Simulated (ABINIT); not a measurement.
## AgBr (Bromargyrite): G0W0 on several meshes in ABINIT

How does the mesh move the gap of AgBr (Bromargyrite)?

Program: ABINIT 10.8.3. Level of theory: PBE and many-body steps on it, plane waves. Results are calculated unless marked as measured.

**1. The starting structure**

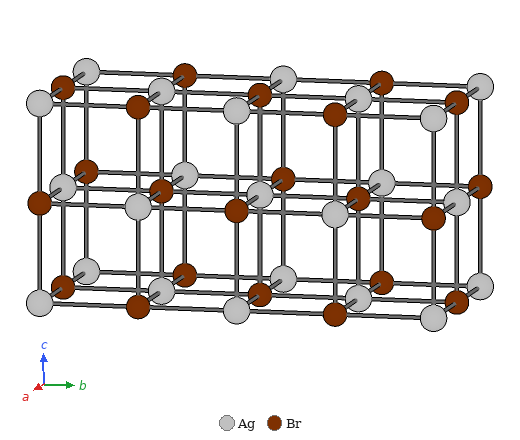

The cell as given, slightly off an axis (silver light grey, bromine brown). 1×2×1 cells are drawn. This picture shows the conventional cell, with its axes. Some periodic images of atoms are drawn too.

The cell and positions come from the Crystallography Open Database and are kept as given unless a step says otherwise.

**2. Empty states on the mesh, 6×6×6 mesh, 330 bands**

This step: ABINIT 10.8.3; DFT, PBE, plane waves, norm-conserving pseudopotentials.

The sums over transitions need many empty states on a uniform mesh; this step solves for them.

Input file run.abi:

```
acell 3*1.0 Angstrom
rprim 
  0.000000000000 2.887250000000 2.887250000000
  2.887250000000 0.000000000000 2.887250000000
  2.887250000000 2.887250000000 0.000000000000
ntypat 2
znucl 47 35
natom 2
typat 1 2
xred 
  0.000000000000 0.000000000000 0.000000000000
  0.500000000000 0.500000000000 0.500000000000
pp_dirpath "pseudos"
pseudos "Ag.upf, Br.upf"
ecut 37
ngkpt 6 6 6
nshiftk 1
shiftk 0 0 0
kptopt 1
chksymbreak 0
irdden 1
istwfk *1
nband 330
prtvol 0
optdriver 6
gwr_task "HDIAGO"
paral_kgb 0
occopt 1
indata_prefix "in"
outdata_prefix "out"
tmpdata_prefix "tmp"
```

Run with:

```sh
OMP_NUM_THREADS=1 mpirun -n 8 abinit run.abi > log
```

Output:

```text
.Version 10.8.3 of ABINIT. v10.8.2 released Aug 2026.

 Symmetries : space group Fm -3 m (#225); Bravais cF (face-center cubic)
[... echo of the input left out ...]
== DATASET  1 ==================================================================
-   mpi_nproc: 8, omp_nthreads: 1 (-1 if OMP is not activated)

--- !DatasetInfo
iteration_state: {dtset: 1, }
dimensions: {natom: 2, nkpt: 16, mband: 330, nsppol: 1, nspinor: 1, nspden: 1, mpw: 3515, }
cutoff_energies: {ecut:  37.0, pawecutdg:  -1.0, }
[...]
Indirect band gap semiconductor
 Fundamental gap:     0.676 (eV)
   VBM:     4.662 (eV) at k: [ 5.0000E-01,  0.0000E+00,  0.0000E+00]
   CBM:     5.338 (eV) at k: [ 0.0000E+00,  0.0000E+00,  0.0000E+00]
 Direct gap:         2.544 (eV) at k: [ 0.0000E+00,  0.0000E+00,  0.0000E+00]

== END DATASET(S) ==============================================================
================================================================================

 -outvars: echo values of variables after computation  --------
           etotal      0.0000000000E+00
            nband         330
             nkpt          16
          spgroup         225
 [... the other variables as echoed above ...]

 Calculation completed.
```

Elapsed: 59 s, on 8 MPI ranks of Arm Neoverse V2, shared host; peak memory 5.8 GiB.

Numbers from this step:

- gap: 0.6764 eV
- k of the valence top: 0.5, 0, 0
- k of the conduction bottom: 0, 0, 0
- least direct gap: 2.544 eV
- k points computed: 16
- lowest point of the top converged band, above the valence top: 186.8742 eV

On this mesh the gap is 0.676 eV.

The density comes from a self-consistent run that is not shown.

**3. Screening, 6×6×6 mesh, 139 bands, screening to 176.9 eV**

The RPA dielectric matrix is built and inverted for each q.

This step: RPA screening on PBE, plane waves, norm-conserving pseudopotentials.

run.abi: that of step 2 with these lines changed.

```diff
@@ -20,10 +20,11 @@
 chksymbreak 0
-irdden 1
 istwfk *1
-nband 330
-prtvol 0
-optdriver 6
-gwr_task "HDIAGO"
-paral_kgb 0
 occopt 1
+irdwfk 1
+optdriver 3
+nband 139
+ecuteps 6.5
+inclvkb 2
+awtr 1
+symchi 1
 indata_prefix "in"
```

Output:

```text
.Version 10.8.3 of ABINIT. v10.8.2 released Aug 2026.

 Symmetries : space group Fm -3 m (#225); Bravais cF (face-center cubic)
[... echo of the input left out ...]
== DATASET  1 ==================================================================
-   mpi_nproc: 8, omp_nthreads: 1 (-1 if OMP is not activated)

--- !DatasetInfo
iteration_state: {dtset: 1, }
dimensions: {natom: 2, nkpt: 16, mband: 139, nsppol: 1, nspinor: 1, nspden: 1, mpw: 3515, }
cutoff_energies: {ecut:  37.0, pawecutdg:  -1.0, }
electrons: {nelect:   2.60000000E+01, charge:   0.00000000E+00, occopt:   1.00000000E+00, tsmear:   1.00000000E-02, }

 SCREENING: Calculation of the susceptibility and dielectric matrices

 Based on a program developped by R.W. Godby, V. Olevano, G. Onida, and L. Reining.
 Incorporated in ABINIT by V. Olevano, G.-M. Rignanese, and M. Torrent.
.Using double precision arithmetic ; gwpc =  8

[... cell and pseudopotentials left out ...]
--------------------------------------------------------------------------------

 ==== K-mesh for the wavefunctions ====
 Number of points in the irreducible wedge :    16
[... list of points left out ...]
 Together with 48 symmetry operations and time-reversal symmetry
 yields   216 points in the full Brillouin Zone.

 ==== Q-mesh for the screening function ====
 Number of points in the irreducible wedge :    16
[... list of points left out ...]
 Together with 48 symmetry operations and time-reversal symmetry
 yields   216 points in the full Brillouin Zone.

 setmesh: FFT mesh size selected  =    30x   30x   30
          total number of points  =        27000

 vcoul_init : cutoff-mode = AUXILIARY_FUNCTION
 q-points for optical limit:   1
     1)      0.000010    0.000020    0.000030

- screening: taking advantage of time-reversal symmetry
- Maximum band index for partially occupied states nbvw = 13
- Remaining bands to be divided among processors   nbcw = 126
- Number of bands treated by each node ~15

 Number of electrons calculated from density =   26.0000; Expected =   26.0000
 average of density, n =  0.080038
 r_s =    1.4395
 omega_plasma =   27.2899 [eV]

 calculating chi0 at frequencies [eV] :
  1    0.000000E+00    0.000000E+00
  2    0.000000E+00    2.728993E+01

--------------------------------------------------------------------------------
  q-point number  1        q = ( 0.000000, 0.000000, 0.000000) [r.l.u.]
--------------------------------------------------------------------------------
[... chi0 elements left out ...]
 For q-point:  0.000010 0.000020 0.000030
  dielectric constant =   5.9615
  dielectric constant without local fields =   6.4946

  Average fulfillment of the sum rule on Im[epsilon] for q-point    1 :     75.10  [%]
[... wings left out ...]
  q-point number  2        q = ( 0.166667, 0.000000, 0.000000) [r.l.u.]
--------------------------------------------------------------------------------
[... chi0 elements left out ...]
  Average fulfillment of the sum rule on Im[epsilon] for q-point    2 :     89.02  [%]

 [... 14 further q-points ...]
```

Run time: 2 min. Hardware: 8 MPI ranks; peak memory 2.7 GiB.

Numbers from this step:

* ε∞ with local fields, on this mesh, along the program's q direction: 5.962
* the same without local fields: 6.495
* plasma frequency: 27.29 eV
* plane waves in the screening matrix: 259

Local fields lower ε∞ by 8 %.

**4. 6×6×6**

The self-energy is evaluated for the states that the input lists, and the levels follow from it, in one-shot runs by the linearised quasiparticle equation.

This step: G0W0 on PBE, plane waves, norm-conserving pseudopotentials.

run.abi: that of step 3 with these lines changed.

```diff
@@ -23,8 +23,17 @@
 irdwfk 1
-optdriver 3
+optdriver 4
 nband 139
+gwcalctyp 0
+ecutsigx 37
+symsigma 1
+nkptgw 2
+kptgw 
+  0.5000000000 0.0000000000 0.0000000000
+  0.0000000000 0.0000000000 0.0000000000
+bdgw 
+  12 15
+  11 17
 ecuteps 6.5
-inclvkb 2
-awtr 1
-symchi 1
+irdscr 1
+ppmodel 1
 indata_prefix "in"
```

Output:

```text
.Version 10.8.3 of ABINIT. v10.8.2 released Aug 2026.

 Symmetries : space group Fm -3 m (#225); Bravais cF (face-center cubic)
[... echo of the input left out ...]
== DATASET  1 ==================================================================
-   mpi_nproc: 8, omp_nthreads: 1 (-1 if OMP is not activated)

--- !DatasetInfo
iteration_state: {dtset: 1, }
dimensions: {natom: 2, nkpt: 16, mband: 139, nsppol: 1, nspinor: 1, nspden: 1, mpw: 3515, }
cutoff_energies: {ecut:  37.0, pawecutdg:  -1.0, }
electrons: {nelect:   2.60000000E+01, charge:   0.00000000E+00, occopt:   1.00000000E+00, tsmear:   1.00000000E-02, }

 SIGMA: Calculation of the GW corrections

 Based on a program developped by R.W. Godby, V. Olevano, G. Onida, and L. Reining.
 Incorporated in ABINIT by V. Olevano, G.-M. Rignanese, and M. Torrent.
.Using double precision arithmetic ; gwpc =  8

[... cell and pseudopotentials left out ...]
--------------------------------------------------------------------------------

 ==== K-mesh for the wavefunctions ====
 Number of points in the irreducible wedge :    16
[... list of points left out ...]
 Together with 48 symmetry operations and time-reversal symmetry
 yields   216 points in the full Brillouin Zone.

 ==== Q-mesh for screening function ====
 Number of points in the irreducible wedge :    16
[... list of points left out ...]
 Together with 48 symmetry operations and time-reversal symmetry
 yields   216 points in the full Brillouin Zone.

 vcoul_init : cutoff-mode = AUXILIARY_FUNCTION
 q-points for optical limit:   1
     1)      0.000010    0.000020    0.000030
 setmesh: FFT mesh size selected  =    45x   45x   45
          total number of points  =        91125

 Number of electrons calculated from density =   26.0000; Expected =   26.0000
 average of density, n =  0.080038
 r_s =    1.4395
 omega_plasma =   27.2899 [eV]

 === KS Band Gaps ===
  >>>> For spin  1
   Minimum direct gap =   2.5442 [eV], located at k-point      :   0.0000  0.0000  0.0000
   Fundamental gap    =   0.6764 [eV], Top of valence bands at :   0.5000  0.0000  0.0000
                                       Bottom of conduction at :   0.0000  0.0000  0.0000
 SIGMA fundamental parameters:
 PLASMON POLE MODEL  1
 number of plane-waves for SigmaX                 3479
 number of plane-waves for SigmaC and W            259
 number of plane-waves for wavefunctions          3479
 number of bands                                   139
 number of independent spin polarizations            1
 number of spinorial components                      1
 number of k-points in IBZ                          16
 number of q-points in IBZ                          16
 number of symmetry operations                      48
 number of k-points in BZ                          216
 number of q-points in BZ                          216
 number of frequencies for dSigma/dE                 9
 frequency step for dSigma/dE [eV]                0.25
 number of omega for Sigma on real axis              0
 max omega for Sigma on real axis  [eV]           0.00
 zcut for avoiding poles [eV]                     0.10

 EPSILON^-1 parameters (SCR file):
 dimension of the eps^-1 matrix on file            259
 dimension of the eps^-1 matrix used               259
 number of plane-waves for wavefunctions          3479
 number of bands                                   139
 number of q-points in IBZ                          16
 number of frequencies                               2
 number of real frequencies                          1
 number of imag frequencies                          1

 matrix elements of self-energy operator (all in [eV])

 Perturbative Calculation

--- !SelfEnergy_ee
iteration_state: {dtset: 1, }
kpoint     : [   0.500,    0.000,    0.000, ]
spin       : 1
KS_gap     :    3.789
QP_gap     :    4.620
Delta_QP_KS:    0.830
data: !SigmaeeData |
     Band     E0 <VxcDFT>   SigX SigC(E0)      Z dSigC/dE  Sig(E)    E-E0       E
       12   4.662 -19.753 -24.007   3.307   0.797  -0.255 -20.507  -0.755   3.907
       13   4.662 -19.753 -24.007   3.307   0.797  -0.255 -20.507  -0.755   3.907
       14   8.451  -8.739  -4.786  -3.862   0.833  -0.201  -8.663   0.075   8.527
       15  11.151 -13.265  -7.277  -5.105   0.796  -0.256 -12.562   0.703  11.854

--- !SelfEnergy_ee
iteration_state: {dtset: 1, }
kpoint     : [   0.000,    0.000,    0.000, ]
spin       : 1
KS_gap     :    2.544
QP_gap     :    3.714
Delta_QP_KS:    1.170
data: !SigmaeeData |
     Band     E0 <VxcDFT>   SigX SigC(E0)      Z dSigC/dE  Sig(E)    E-E0       E
       11   2.794 -13.184 -16.650   2.268   0.796  -0.256 -14.138  -0.954   1.840
       12   2.794 -13.184 -16.650   2.268   0.796  -0.256 -14.138  -0.954   1.840
       13   2.794 -13.184 -16.650   2.268   0.796  -0.256 -14.138  -0.954   1.840
       14   5.338 -10.527  -6.644  -3.621   0.827  -0.210 -10.310   0.216   5.555
       15  14.594 -11.302  -6.464  -4.345   0.819  -0.222 -10.899   0.403  14.997
       16  14.594 -11.302  -6.464  -4.345   0.819  -0.222 -10.899   0.403  14.997
       17  14.594 -11.302  -6.464  -4.345   0.819  -0.222 -10.899   0.403  14.997

== END DATASET(S) ==============================================================
================================================================================

 -outvars: echo values of variables after computation  --------
           etotal      0.0000000000E+00
            nband         139
             nkpt          16
          spgroup         225
 [... the other variables as echoed above ...]

 Calculation completed.
```

Elapsed: 15 s, on 8 MPI ranks; peak memory 2.6 GiB; 1.9 min of CPU time.

Numbers from this step:

- G0W0 gap on the points computed: 1.648 eV
- starting gap on the mesh: 0.6764 eV
- k of the valence top: 0.5, 0, 0
- k of the conduction bottom: 0, 0, 0
- Z at the valence top: 0.797
- Z at the conduction bottom: 0.827
- least direct G0W0 gap on the computed points: 3.715 eV

The gap on the mesh goes from 0.68 eV to 1.65 eV, a correction of +0.97 eV.

**5. Empty states on the mesh, 4×4×4 mesh, 147 bands**

This step: DFT, PBE, plane waves, norm-conserving pseudopotentials.

run.abi: that of step 4 with these lines changed.

```diff
@@ -15,3 +15,3 @@
 ecut 37
-ngkpt 6 6 6
+ngkpt 4 4 4
 nshiftk 1
@@ -20,20 +20,10 @@
 chksymbreak 0
+irdden 1
 istwfk *1
+nband 147
+prtvol 0
+optdriver 6
+gwr_task "HDIAGO"
+paral_kgb 0
 occopt 1
-irdwfk 1
-optdriver 4
-nband 139
-gwcalctyp 0
-ecutsigx 37
-symsigma 1
-nkptgw 2
-kptgw 
-  0.5000000000 0.0000000000 0.0000000000
-  0.0000000000 0.0000000000 0.0000000000
-bdgw 
-  12 15
-  11 17
-ecuteps 6.5
-irdscr 1
-ppmodel 1
 indata_prefix "in"
```

Output:

```text
[banner, memory and clock lines left out]
.Version 10.8.3 of ABINIT. v10.8.2 released Aug 2026.

 Symmetries : space group Fm -3 m (#225); Bravais cF (face-center cubic)
[... echo of the input left out ...]
== DATASET  1 ==================================================================
-   mpi_nproc: 8, omp_nthreads: 1 (-1 if OMP is not activated)

--- !DatasetInfo
iteration_state: {dtset: 1, }
dimensions: {natom: 2, nkpt: 8, mband: 147, nsppol: 1, nspinor: 1, nspden: 1, mpw: 3512, }
cutoff_energies: {ecut:  37.0, pawecutdg:  -1.0, }
[...]
Integrated=    2.6000E+01

 === KS gaps after direct diagonalization ===
 Indirect band gap semiconductor
 Fundamental gap:     0.676 (eV)
   VBM:     4.662 (eV) at k: [ 5.0000E-01,  0.0000E+00,  0.0000E+00]
   CBM:     5.338 (eV) at k: [ 0.0000E+00,  0.0000E+00,  0.0000E+00]
 Direct gap:         2.544 (eV) at k: [ 0.0000E+00,  0.0000E+00,  0.0000E+00]

== END DATASET(S) ==============================================================

 -outvars: echo values of variables after computation  --------
           etotal      0.0000000000E+00
            nband         147
             nkpt           8
          spgroup         225
 [... the other variables as echoed above ...]

 Calculation completed.
```

Run time: 29 s. Hardware: 8 MPI ranks; peak memory 5.7 GiB.

This step gave:

```yaml
gap: 0.6764 eV
k_of_the_valence_top: 0.5, 0, 0
k_of_the_conduction_bottom: 0, 0, 0
least_direct_gap: 2.544 eV
k_points_computed: 8
lowest_point_of_the_top_converged_band_above_the_valence_top: 100.2727 eV
```

On this mesh the gap is 0.676 eV.

(Continued in part 2 of 2.)

[Paths, hosts, dates, memory and timing lines, banners, echoed tables and standing remarks are left out of the program output.]

[Logs are printed without paths, hosts, clocks, repeated set-up lines and the standing remarks that a program may print on its own settings, such as how far it seeks lower states.]

[Runs of the session that timed out or met a known fault of the program may be left out.]

[Hosts, paths, dates, database ids (printed as entryN), source tags and the programs' standing remarks are cut or masked in the printed files.]

[G0W0 gaps are taken among the corrected bands and points alone; a level outside them can change the order at an edge.]

[Where the unnamed code stands beside ABINIT at settings called matched, ABINIT's density can come from a denser mesh and the files from another edition; pairs whose starting gaps differed by over 0.03 eV were left out, so agreement reads better than it is.]
